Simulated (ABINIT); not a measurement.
**Optical-spectrum calculation of TiRh (part 1 of 2)**

The run: optical-spectrum calculation of TiRh (P4/mmm, 2 atoms in the cell). Method and program: Kohn-Sham DFT of a periodic cell, LDA, PseudoDojo NC SR LDA v0.4.1 standard, no spin polarisation (ABINIT 10.8.3).

The structure derives from an entry of the Crystallography Open Database.

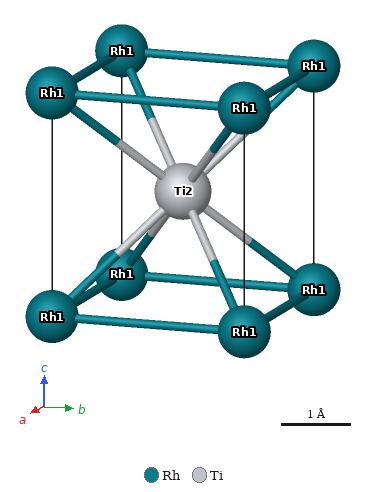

The structure as given in the input (ball-and-stick view of the cell of the calculation, seen slightly off an axis; atoms are numbered from 1 in the order of the input). An atom can appear more than once, as a periodic image.

**The input**
```
ndtset 3

pp_dirpath "./"
pseudos "Rh.upf, Ti.upf"

acell 3*1.0 Angstrom
rprim
     2.9880000000     0.0000000000     0.0000000000
     0.0000000000     2.9880000000     0.0000000000
     0.0000000000     0.0000000000     3.3500000000
ntypat 2
znucl 45 22
natom 2
typat 1 2
xred
            0.0            0.0            0.0
            1/2            1/2            1/2

ecut 40.0

ngkpt 16 16 12
nshiftk 1
shiftk 0.5 0.5 0.5
istwfk *1

ixc 7

occopt 3
tsmear 0.00499791

nstep 80

iomode 3
prteig 0
prtebands 0

nband1 19
tolvrs1 1.0e-12
prtden1 1
prtwf1 0
kptopt1 1

iscf2 -3
getden2 1
nband2 30
nbdbuf2 4
tolwfr2 1.0e-12
nstep2 120
prtden2 0
kptopt2 1

optdriver3 8
wfk_task3 "wfk_optics_fullbz"
getwfk3 2
nband3 26
kptopt3 1
prtevk3 1
inclvkb3 2
```

**File optic.abi**
```
&FILES
 ddkfile_1 = 'runo_DS3_1_EVK.nc',
 ddkfile_2 = 'runo_DS3_2_EVK.nc',
 ddkfile_3 = 'runo_DS3_3_EVK.nc',
 wfkfile = 'runo_DS3_WFK.nc'
/
&PARAMETERS
 broadening = 0.007350,
 domega = 0.002,
 maxomega = 0.8,
 scissor = 0.000000,
 tolerance = 0.002
/
&COMPUTATIONS
 num_lin_comp = 2,
 lin_comp = 11,33,
 num_nonlin_comp = 0
/
```

Machine: 4 threads of Arm Neoverse V2, 112 GiB of memory available, shared host.

Run as:
```bash
mpirun --bind-to none -np 4 abinit run.abi > log 2>&1
optic optic.abi > optic.log 2>&1
```

**Output**
```
.Version 10.8.3 of ABINIT
 DATASET    1 : space group P4/m m m (#123); Bravais tP (primitive tetrag.)
================================================================================
 Values of the parameters that define the memory need for DATASET  1.
     intxc =       0    ionmov =       0      iscf =       7    lmnmax =       6
     lnmax =       6     mgfft =      40  mpssoang =       3    mqgrid =    3001
     natom =       2  nloc_mem =       1    nspden =       1   nspinor =       1
    nsppol =       1      nsym =      16    n1xccc =    2501    ntypat =       2
    occopt =       3   xclevel =       1
       mpw =        2473          nfft =       51840          nkpt =         216
================================================================================
================================================================================

 DATASET    2 : space group P4/m m m (#123); Bravais tP (primitive tetrag.)
================================================================================
 Values of the parameters that define the memory need for DATASET  2.
     intxc =       0    ionmov =       0      iscf =      -3    lmnmax =       6
     lnmax =       6     mgfft =      40  mpssoang =       3    mqgrid =    3001
     natom =       2  nloc_mem =       1    nspden =       1   nspinor =       1
    nsppol =       1      nsym =      16    n1xccc =    2501    ntypat =       2
    occopt =       3   xclevel =       1
       mpw =        2473          nfft =       51840          nkpt =         216
================================================================================
================================================================================

 DATASET    3 : space group P4/m m m (#123); Bravais tP (primitive tetrag.)
================================================================================
 Values of the parameters that define the memory need for DATASET  3.
     intxc =       0    ionmov =       0      iscf =       7    lmnmax =       6
     lnmax =       6     mgfft =      40  mpssoang =       3    mqgrid =    3001
     natom =       2  nloc_mem =       1    nspden =       1   nspinor =       1
    nsppol =       1      nsym =      16    n1xccc =    2501    ntypat =       2
    occopt =       3   xclevel =       1
       mpw =        2473          nfft =       51840          nkpt =         216
================================================================================
================================================================================

--------------------------------------------------------------------------------
------------- Echo of variables that govern the present computation ------------
--------------------------------------------------------------------------------
 -outvars: echo values of preprocessed input variables --------
            acell      1.8897261259E+00  1.8897261259E+00  1.8897261259E+00 Bohr
              amu      1.02905500E+02  4.78800000E+01
             ecut      4.00000000E+01 Hartree
           getden1          0
           getden2          1
           getden3          0
           getwfk1          0
           getwfk2          0
           getwfk3          2
             iscf1          7
             iscf2         -3
             iscf3          7
              ixc           7
           jdtset        1    2    3
                       outvar_i_n : Printing only first  50 k-points.
         kptrlatt       16    0    0      0   16    0      0    0   12
          kptrlen      7.59669903E+01
            natom           2
            nband1         19
            nband2         30
            nband3         26
           nbdbuf1          0
           nbdbuf2          4
           nbdbuf3          0
           ndtset           3
            ngfft          36      36      40
             nkpt         216
            nstep1         80
            nstep2        120
            nstep3         80
             nsym          16
           ntypat           2
                       prtocc : prtvol=0, do not print more k-points.
                       prtocc : prtvol=0, do not print more k-points.
                       prtocc : prtvol=0, do not print more k-points.
           occopt           3
        optdriver1          0
        optdriver2          0
        optdriver3          8
           prtden1          1
           prtden2          0
           prtden3          1
        prtebands           0
           prteig           0
           prtevk1          0
           prtevk2          0
           prtevk3          1
            prtwf1          0
            prtwf2          1
            prtwf3          1
            rprim      2.9880000000E+00  0.0000000000E+00  0.0000000000E+00
                       0.0000000000E+00  2.9880000000E+00  0.0000000000E+00
                       0.0000000000E+00  0.0000000000E+00  3.3500000000E+00
           shiftk      5.00000000E-01  5.00000000E-01  5.00000000E-01
          spgroup         123
           tolvrs1     1.00000000E-12
           tolvrs2     0.00000000E+00
           tolvrs3     0.00000000E+00
           tolwfr1     0.00000000E+00
           tolwfr2     1.00000000E-12
           tolwfr3     0.00000000E+00
           tsmear      4.99791000E-03 Hartree
            typat      1  2
         wfk_task1          0
         wfk_task2          0
         wfk_task3          7
                       outvars : Printing only first  50 k-points.
           xangst      0.0000000000E+00  0.0000000000E+00  0.0000000000E+00
                       1.4940000000E+00  1.4940000000E+00  1.6750000000E+00
            xcart      0.0000000000E+00  0.0000000000E+00  0.0000000000E+00
                       2.8232508321E+00  2.8232508321E+00  3.1652912609E+00
             xred      0.0000000000E+00  0.0000000000E+00  0.0000000000E+00
                       5.0000000000E-01  5.0000000000E-01  5.0000000000E-01
            znucl       45.00000   22.00000

================================================================================

 chkinp: Checking input parameters for consistency, jdtset=   1.

 chkinp: Checking input parameters for consistency, jdtset=   2.

 chkinp: Checking input parameters for consistency, jdtset=   3.

================================================================================
== DATASET  1 ==================================================================

--- !DatasetInfo
iteration_state: {dtset: 1, }
dimensions: {natom: 2, nkpt: 216, mband: 19, nsppol: 1, nspinor: 1, nspden: 1, mpw: 2473, }
cutoff_energies: {ecut:  40.0, pawecutdg:  -1.0, }
electrons: {nelect:   2.90000000E+01, charge:   0.00000000E+00, occopt:   3.00000000E+00, tsmear:   4.99791000E-03, }
meta: {optdriver: 0, ionmov: 0, optcell: 0, iscf: 7, paral_kgb: 0, }
...

 Exchange-correlation functional for the present dataset will be:
  LDA: Perdew-Wang 92 LSD fit to Ceperley-Alder data - ixc=7
  J.P.Perdew and Y.Wang, PRB 45, 13244 (1992)

 Real(R)+Recip(G) space primitive vectors, cartesian coordinates (Bohr,Bohr^-1):
 R(1)=  5.6465017  0.0000000  0.0000000  G(1)=  0.1771008  0.0000000  0.0000000
 R(2)=  0.0000000  5.6465017  0.0000000  G(2)=  0.0000000  0.1771008  0.0000000
 R(3)=  0.0000000  0.0000000  6.3305825  G(3)=  0.0000000  0.0000000  0.1579633
 Unit cell volume ucvol=  2.0183784E+02 bohr^3
 Angles (23,13,12)=  9.00000000E+01  9.00000000E+01  9.00000000E+01 degrees

 getcut: wavevector=  0.0000  0.0000  0.0000  ngfft=  36  36  40
         ecut(hartree)=     40.000   => boxcut(ratio)=   2.21933

 getcut : COMMENT -
  Note that boxcut > 2.2 ; recall that boxcut=Gcut(box)/Gcut(sphere) = 2
  is sufficient for exact treatment of convolution.
  Such a large boxcut is a waste : you could raise ecut
  e.g. ecut=   49.254101 Hartrees makes boxcut=2

--- Pseudopotential description ------------------------------------------------
- pspini: atom type   1  psp file is ./Rh.upf
  45.00000  17.00000  180309                  znucl, zion, pspdat
12 -1012 2 -1 1530                            pspcod,pspxc,lmax,lloc,mmax
     nproj     2     2     2

- pspini: atom type   2  psp file is ./Ti.upf
  22.00000  12.00000  180309                  znucl, zion, pspdat
12 -1012 2 -1 1568                            pspcod,pspxc,lmax,lloc,mmax
     nproj     2     2     2

   1.05666691E+03                                ecore*ucvol(ha*bohr**3)
--------------------------------------------------------------------------------

================================================================================

--- !BeginCycle
iteration_state: {dtset: 1, }
solver: {iscf: 7, nstep: 80, nline: 4, wfoptalg: 0, }
tolerances: {tolvrs: 1.00E-12, }
...

     iter   Etot(hartree)      deltaE(h)  residm     vres2
 ETOT  1  -176.43491561660    -1.764E+02 4.071E-01 7.571E+02
 ETOT  2  -175.57747778936     8.574E-01 9.704E-02 6.426E+03
 ETOT  3  -176.70911852356    -1.132E+00 3.490E-02 4.209E+01
 ETOT  4  -176.72004803842    -1.093E-02 2.621E-02 2.299E+01
 ETOT  5  -176.72350744495    -3.459E-03 1.986E-02 3.984E+00
 ETOT  6  -176.72421883847    -7.114E-04 1.930E-02 2.232E-02
 ETOT  7  -176.72422620943    -7.371E-06 1.072E-02 6.662E-03
 ETOT  8  -176.72422834212    -2.133E-06 5.642E-03 1.644E-04
 ETOT  9  -176.72422861197    -2.698E-07 5.673E-03 1.344E-05
 ETOT 10  -176.72422868066    -6.869E-08 3.706E-03 1.068E-05
 ETOT 11  -176.72422870333    -2.267E-08 3.151E-03 7.433E-08
 ETOT 12  -176.72422871042    -7.095E-09 1.800E-03 1.624E-08
 ETOT 13  -176.72422871304    -2.620E-09 2.848E-03 7.013E-08
 ETOT 14  -176.72422871410    -1.060E-09 7.908E-04 4.275E-08
 ETOT 15  -176.72422871456    -4.594E-10 2.590E-03 9.438E-08
 ETOT 16  -176.72422871479    -2.327E-10 6.100E-04 3.946E-09
 ETOT 17  -176.72422871487    -7.634E-11 1.904E-03 1.332E-08
 ETOT 18  -176.72422871490    -2.714E-11 7.813E-04 5.007E-09
 ETOT 19  -176.72422871493    -3.038E-11 1.220E-03 4.370E-09
 ETOT 20  -176.72422871494    -1.793E-11 1.068E-03 2.906E-09
 ETOT 21  -176.72422871495    -1.017E-11 8.395E-04 6.310E-10
 ETOT 22  -176.72422871497    -1.009E-11 1.343E-03 3.064E-11
 ETOT 23  -176.72422871497    -8.356E-12 6.108E-04 1.127E-11
 ETOT 24  -176.72422871498    -7.276E-12 1.512E-03 7.360E-13

 At SCF step   24       vres2   =  7.36E-13 < tolvrs=  1.00E-12 =>converged.

 Cartesian components of stress tensor (hartree/bohr^3)
  sigma(1 1)=  4.25838755E-04  sigma(3 2)=  0.00000000E+00
  sigma(2 2)=  4.25838755E-04  sigma(3 1)=  0.00000000E+00
  sigma(3 3)=  3.75978577E-04  sigma(2 1)=  0.00000000E+00
```
